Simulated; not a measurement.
# Single-point calculation, with input and output: YCu5

The run: single-point calculation of YCu5 (6 atoms in the cell). Method and program: DFT, PBE, plane waves, PAW, no spin polarisation.

The structure derives from an entry of the Crystallography Open Database. Figures and captions count atoms from 1; the log counts them from 0 in places.

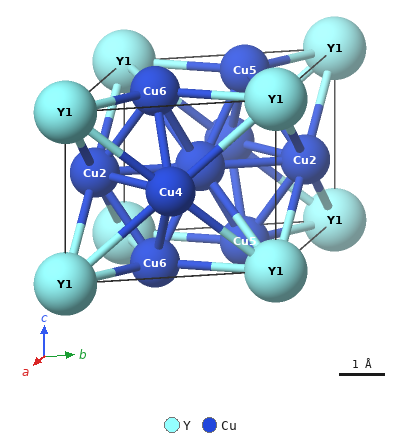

**Figure 1.** The structure (ball-and-stick view of the cell of the calculation, seen slightly off an axis; atoms are numbered from 1 in the order of the input).

**Input file**
```yaml
crystal:
  lattice:
    - [4.8820863218, 0.0, 0.0]
    - [-2.4410431609, 4.2280107781, 0.0]
    - [0.0, 0.0, 3.9797448786]
  atoms:
    - { symbol: "Y", position: [0.0, 0.0, 0.0] }
    - { symbol: Cu, position: [0.5, 0.0, 0.5] }
    - { symbol: Cu, position: [0.5, 0.5, 0.5] }
    - { symbol: Cu, position: [0.0, 0.5, 0.5] }
    - { symbol: Cu, position: [0.3333333333, 0.6666666667, 0.0] }
    - { symbol: Cu, position: [0.6666666667, 0.3333333333, 0.0] }
basis:
  ecutwfc: 420
kpoints:
  mp_grid: { grid: [9, 9, 10], shift: [0.5, 0.5, 0.5] }
hamiltonian:
  xc: pbe
scf:
  occupations: { method: gaussian, width: 0.1 }
output:
  forces: true
  eigenvalues: true
  stress: true
```

Hardware: 1 thread of Intel Xeon (Granite Rapids), 64 GiB of memory available, shared host.

Launch command:
```bash
dft run input.yaml --threads 1 --pin off --max-ram 2560MiB --backend cpu --events-out ev --progress --plain --runs-dir out
```

**Output**
```
Warning: crystal.symmetry: narrowed to the stabiliser of the k-point mesh — unitary ops 24 → 8; excluded 16 operations that carry a point of the 9×9×10 mesh (shift [0.5, 0.5, 0.5]) off the mesh (the run samples exactly the mesh kpoints.mp_grid names, as under crystal.symmetry.detect: false, and its converged state has the mesh's symmetry, not the crystal's; ε∞, the Born charges and the force constants of a linear response (`dielectric:` by the response, `phonons.method: dfpt`) are averaged over those of the crystal's operations that the state keeps within a tolerance, where `mesh_tensors`, `unaveraged_element` or `gamma_mean_max_change_ev_ang2` stands beside them; a row that `dielectric.field_direction` solves alone is averaged likewise, with nothing beside; a Γ-centred mesh of equal divisions is mapped onto itself by every operation and keeps the whole group, as does a half-shifted one under kpoints.further_shifts: images)
Engine: dft, x86_64-unknown-linux-gnu
Pseudopotentials: kind: paw
Pseudopotential: Y, paw, valence charge 11, recommended cutoff 420 eV (normal), Y.paw
Pseudopotential: Cu, paw, valence charge 19, recommended cutoff 420 eV (normal), Cu.paw
Functional definition: PBE
  parameter kappa = 0.804
  parameter beta = 0.06672455060314922
  exchange = pbe_x(kappa = kappa, mu = beta*pi^2/3)
  correlation = pbe_c(beta = beta)
Crystal: 6 atoms, lattice volume = 82.148 Å³
Basis set: ecut = 420 eV, 1639 PW (Γ), exchange–correlation on 72×72×54 points (8 copies of the dense FFT grid, shifted against one another)
Bands: 64, of which v1, the nominal top of the filled ones, is band 53 counted from 1 (52 counted from 0)
Symmetry: 8 space group operations
k-points: 125 of 810
Non-local potential: Y, projectors of the file, l = 0: 3, l = 1: 2, l = 2: 2, l = 3: 1
Non-local potential: Cu, projectors of the file, l = 0: 3, l = 1: 2, l = 2: 3, l = 3: 1
PAW form: soft (Blöchl's): semilocal exchange-correlation on the pseudo side does not see the compensation charge
PAW one-centre angular grid: Y, 590 points (default); XC on 64 Gauss nodes
PAW one-centre angular grid: Cu, 590 points (default); XC on 64 Gauss nodes
Initial density: superposition of atomic densities (neutral atoms: chi_scale 0, normalization atom), corrected by the library's trained network
Initial wavefunctions: pseudopotential atomic-orbital guess
Functional: x = pbe(κ = 0.804, μ = 0.2195149727645171), c = pbe(β = 0.06672455060314922)
SCF iter   1: F=—  HF=-36975.466704 eV  |F-HF|=—  |Δ(HF+E_count)|=         —  Δρ=3.81e-3  dr2=1.21e-2  ethr=1.77e-3  ⟨swp⟩=5.7  Hψ=24492  notcnv=0  defer=107
preconditioner: auto → Kerker (q_TF=auto, 2.847 Å⁻¹)  [metal: Δε(μ)=0.004 eV  Ē_g=9.826 eV  σ=0.100 eV  W_gap=0.02  n_scr=26 (ndim 8)  ℏωp=32.8 eV  f_vac=0.000  D(μ)=2.50/eV (n_scr^D=20)]
SCF iter   2: F=—  HF=-36975.466791 eV  |F-HF|=—  |Δ(HF+E_count)|=   8.70e-5  Δρ=1.32e-3  dr2=2.90e-3  ethr=1.14e-5  ⟨swp⟩=2.0  Hψ=13350  notcnv=0  defer=109
SCF iter   3: F=—  HF=-36975.466305 eV  |F-HF|=—  |Δ(HF+E_count)|=   4.87e-4  Δρ=9.19e-4  dr2=1.20e-3  ethr=2.74e-6  ⟨swp⟩=1.6  Hψ=8185  notcnv=0  defer=109
SCF iter   4: F=—  HF=-36975.466087 eV  |F-HF|=—  |Δ(HF+E_count)|=   2.18e-4  Δρ=3.77e-4  dr2=1.28e-4  ethr=1.13e-6  ⟨swp⟩=2.1  Hψ=9664  notcnv=0  defer=109
SCF iter   5: F=—  HF=-36975.466072 eV  |F-HF|=—  |Δ(HF+E_count)|=   1.47e-5  Δρ=1.34e-4  dr2=1.08e-5  ethr=1.21e-7  ⟨swp⟩=2.5  Hψ=10572  notcnv=0  defer=109
SCF iter   6: F=—  HF=-36975.466071 eV  |F-HF|=—  |Δ(HF+E_count)|=   6.06e-7  Δρ=5.79e-5  dr2=2.71e-6  ethr=1.02e-8  ⟨swp⟩=2.0  Hψ=14074  notcnv=0  defer=109
SCF iter   7: F=—  HF=-36975.466071 eV  |F-HF|=—  |Δ(HF+E_count)|=   3.87e-8  Δρ=2.60e-5  dr2=3.87e-7  ethr=2.55e-9  ⟨swp⟩=2.0  Hψ=10853  notcnv=0  defer=109
SCF iter   8: F=-36975.466071 eV  HF=-36975.466071 eV  |F-HF|=9.56e-9  |Δ(HF+E_count)|=   5.74e-8  Δρ=6.02e-6  dr2=2.58e-8  ethr=9.43e-11  ⟨swp⟩=8.0  Hψ=30326  notcnv=0
SCF 1 converged in 8 iterations: F = -36975.466071 eV  dr2 = 2.58e-8
  greatest PAW one-centre occupation: 1.000 electrons in one spin orbital (limit 2), on the Cu atom at site 3 (counted from 0), in its partial waves of l = 0
SCF converged after 8 iterations
Free energy (F): -36975.466071 eV
Harris-Foulkes:  -36975.466071 eV  (|F-HF|=9.56e-9)
Internal energy: -36975.452907 eV  (E = F + TS)
E sigma→0 (E₀):  -36975.459489 eV
Entropy (-TS):   -0.013164 eV (-2.194 meV/atom)
Fermi energy:    16.322657 eV
--- Per-component energies (eV) ---
  E_band       = -1932.175989
  E_kinetic    = 1812.539754
  E_local      = -24025.805219  (includes V_loc(G=0)·N_el)
  E_nonlocal   = 1981.545502
  E_hartree    = 10684.310546
  E_xc         = -627.271417
  E_vxc        = -785.180577  (∫ρ·V_xc dr)
  E_paw        = -11124.270243  (= ΣΔE_a)
  E_vpaw       = -2283.896430  (= ΣTr[D̂ρ^β])
  E_aug_tail   = 0.001515  (compensation charges beyond the density's cutoff)
  E_ewald      = -15676.503346
  E_smearing   = -0.013164  (= −TS)
  E_closure    = -0.000000  (closes the sum)
  Σ components = -36975.466071   (vs F -36975.466071, Δ=0.00e0)
--- Forces (eV/Å), atoms counted from 1 ---
  atom   1  Y     -0.00000000     0.00000000     0.00000000
  atom   2  Cu     0.00000000     0.00000000     0.00000000
  atom   3  Cu     0.00000000     0.00000000     0.00000000
  atom   4  Cu    -0.00000000     0.00000000     0.00000000
  atom   5  Cu    -0.00436821     0.00252199     0.00000000
  atom   6  Cu     0.00436821    -0.00252199     0.00000000
  max |Σ_I F_I| component: 1.73e-18 eV/Å
--- Stress (GPa, compression-positive) ---
       12.510098       0.293883       0.000000
        0.293883      12.849445       0.000000
        0.000000       0.000000      13.242830
  P = ⅓ Tr σ = 12.8675 GPa (128.675 kbar)
--- Band table (eV; the first three rows and the last of 125) ---
  k-point 0: bands = ["-96.8105", "-96.8081", "-96.6882", "-96.6717", "-96.6664", "-54.2078", "-54.1792", "-54.1789", "-54.1750", "-54.1713", "-54.1711", "-54.1160", "-54.0735", "-54.0618", "-54.0402", "-54.0277", "-54.0130", "-54.0119", "-53.9971", "-53.9841", "-26.2260", "-6.2895", "-6.2887", "-6.2538", "7.3969", "10.9025", "11.5353", "11.7035", "11.8353", "11.8437", "11.8597", "11.8755", "12.0767", "12.0969", "12.3684", "12.6659", "12.6878", "12.9075", "12.9398", "13.3158", "13.4510", "13.4567", "13.6856", "13.7083", "13.7295", "13.7818", "13.7824", "14.3694", "14.4712", "14.5335", "15.2464", "16.2171", "16.3228", "16.9930", "17.0393", "17.8093", "18.0149", "19.7574", "19.8640", "22.9093", "23.2606", "23.4136", "24.6093", "25.2013"]
  k-point 1: bands = ["-96.8103", "-96.8081", "-96.6883", "-96.6718", "-96.6663", "-54.2027", "-54.1855", "-54.1815", "-54.1797", "-54.1705", "-54.1703", "-54.1069", "-54.0740", "-54.0620", "-54.0385", "-54.0257", "-54.0166", "-54.0130", "-53.9974", "-53.9843", "-26.2249", "-6.2875", "-6.2867", "-6.2767", "7.6082", "10.9238", "11.3783", "11.6312", "11.6857", "11.8854", "11.9170", "11.9341", "12.1218", "12.1428", "12.7261", "12.7385", "12.8030", "12.8483", "12.8786", "13.2408", "13.5495", "13.5558", "13.6560", "13.7344", "13.7557", "13.8248", "13.8474", "14.1687", "14.3041", "14.5424", "15.2212", "15.3318", "16.1366", "16.9477", "16.9798", "17.4210", "18.3956", "20.2712", "20.3582", "22.5895", "22.9802", "23.8841", "24.1226", "24.8526"]
  k-point 2: bands = ["-96.8100", "-96.8081", "-96.6885", "-96.6718", "-96.6663", "-54.1964", "-54.1939", "-54.1850", "-54.1834", "-54.1692", "-54.1690", "-54.0957", "-54.0747", "-54.0623", "-54.0376", "-54.0231", "-54.0226", "-54.0130", "-53.9979", "-53.9846", "-26.2231", "-6.3138", "-6.2839", "-6.2835", "8.0188", "10.9088", "11.1819", "11.5454", "11.5568", "11.9626", "12.0244", "12.0291", "12.2277", "12.2462", "12.7067", "12.7215", "12.8836", "12.8853", "13.1163", "13.2627", "13.6100", "13.6665", "13.6960", "13.7351", "13.7770", "13.7785", "13.9434", "13.9962", "14.0617", "14.4147", "14.5413", "15.1792", "15.9775", "16.7542", "16.7643", "16.9769", "18.9202", "20.9539", "21.1646", "21.8021", "22.4017", "23.3536", "24.4394", "24.7783"]
  k-point 124: bands = ["-96.8091", "-96.8086", "-96.6862", "-96.6748", "-96.6661", "-54.1947", "-54.1899", "-54.1850", "-54.1838", "-54.1741", "-54.1660", "-54.0653", "-54.0486", "-54.0484", "-54.0423", "-54.0385", "-54.0381", "-54.0319", "-54.0176", "-53.9850", "-26.2193", "-6.3665", "-6.3044", "-6.2786", "10.1691", "10.8570", "11.3658", "11.4230", "11.4934", "11.7546", "12.1225", "12.2263", "12.4319", "12.4387", "12.5476", "12.6057", "12.6727", "12.6969", "12.7946", "12.9577", "12.9910", "13.1482", "13.4066", "13.6083", "13.6593", "13.6940", "13.7984", "13.9399", "13.9767", "14.3369", "14.5223", "14.6502", "15.1244", "16.8563", "17.3153", "17.5009", "18.9487", "19.0509", "20.8318", "20.9989", "23.3124", "24.2284", "24.9332", "26.1986"]
```

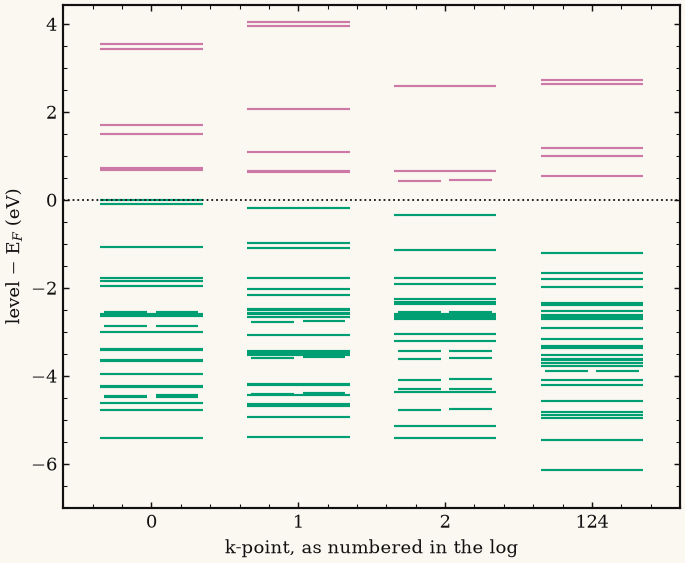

**Figure 2.** Kohn–Sham levels near the Fermi level (dotted) at the few k-points that the log prints; levels within 0.02 eV of each other stand side by side. The system is metallic on the full mesh.

**Summary**

- outcome: converged
- space group (tolerance 0.01 Å): P6/mmm (191)
- electrons treated: 106
- free energy: −36975.4661 eV
- Fermi energy: 16.323 eV
- gap on the k-point mesh: none (metallic)
- pressure: 12.87 GPa
- largest force (length of the vector): 0.005 eV/Å
- wall time: 18 s
- peak memory: 0.72 GiB

**Remarks**

Settings chosen away from the usual ones: kpoints.mp_grid.shift set to [0.5, 0.5, 0.5]. Warnings of the run: the k-point mesh lowers the symmetry that the run can use. The cell is under a pressure of 12.9 GPa at this level, so it is not at its equilibrium volume.
